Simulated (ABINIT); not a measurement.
Two runs on CsPbCl3 (Pm-3m).

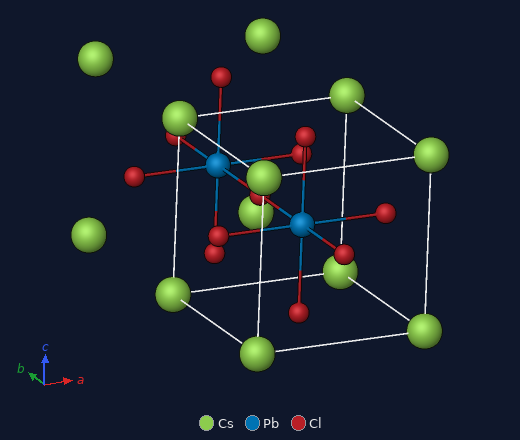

The structure (caesium green, lead blue, chlorine red). 1×2×1 cells are drawn. Some periodic images of atoms are drawn too.

```xyz
5
Lattice="5.6050 0.0000 0.0000 0.0000 5.6050 0.0000 0.0000 0.0000 5.6050" Properties=species:S:1:pos:R:3 pbc="T T T"
Cs    0.0000    0.0000    0.0000
Pb    2.8025    2.8025    2.8025
Cl    2.8025    2.8025    0.0000
Cl    0.0000    2.8025    2.8025
Cl    2.8025    0.0000    2.8025
```

The cell and positions come from the Crystallography Open Database and are kept as given unless a step says otherwise. Spin-orbit coupling is left out unless a run names it.

The first (ABINIT, G0W0 on PBE, norm-conserving files, 2×2×2 mesh, 240 bands, screening to 130.6 eV, Godby-Needs plasmon pole) moved the gap on the mesh from 1.93 eV to 3.21 eV.

What gap does the second give (ABINIT, evGW0 on PBE, norm-conserving files, 2×2×2 mesh, 240 bands, screening to 130.6 eV, Godby-Needs plasmon pole, carried to self-consistency)?

3.40 eV, that is +0.19 eV from the first. Updating the levels in G widens the gap a little.

The 2×2×2 mesh is coarse for this cell, which bears on the long-range parts of exchange and screening.

Where an edge is built on 6p states of lead, bismuth or thallium, scalar-relativistic gaps usually stand too wide, by a few tenths to over one eV.

Measured cost of this study's runs, whether or not they are used above (ABINIT, PBE, CsPbCl3, 5 atoms, cutoff 32 Ha), all on 4 MPI ranks of Arm Neoverse V2, shared host:

| run | k-mesh | bands | screening cutoff | frequencies | runs | wall time |
| --- | --- | --- | --- | --- | --- | --- |
| SCF | 4×4×4 | – | – | – | 1 | 43 s |
| states at fixed density | 2×2×2 | 264 | – | – | 1 | 2.2 min |
| screening | 2×2×2 | 240 | 4.8 Ha | plasmon pole | 1 | 80 s |
| G0W0 self-energy | 2×2×2 | 240 | 4.8 Ha | plasmon pole | 1 | 50 s |
| evGW0 self-energy, one cycle | 2×2×2 | 240 | 4.8 Ha | plasmon pole | 3 | 15 min each |

Each time is that of one step. Some steps read the files of earlier runs, which need not all be listed here.

[Paths, hosts, dates, memory and timing lines, banners, echoed tables and standing remarks are left out of the program output.]

[Logs are printed without paths, hosts, clocks, repeated set-up lines and the standing remarks that a program may print on its own settings, such as how far it seeks lower states.]

[Runs of the session that timed out or met a known fault of the program may be left out.]

[Hosts, paths, dates, database ids (printed as entryN), source tags and the programs' standing remarks are cut or masked in the printed files.]

[G0W0 gaps are taken among the corrected bands and points alone; a level outside them can change the order at an edge.]

[Where the unnamed code stands beside ABINIT at settings called matched, ABINIT's density can come from a denser mesh and the files from another edition; pairs whose starting gaps differed by over 0.03 eV were left out, so agreement reads better than it is.]
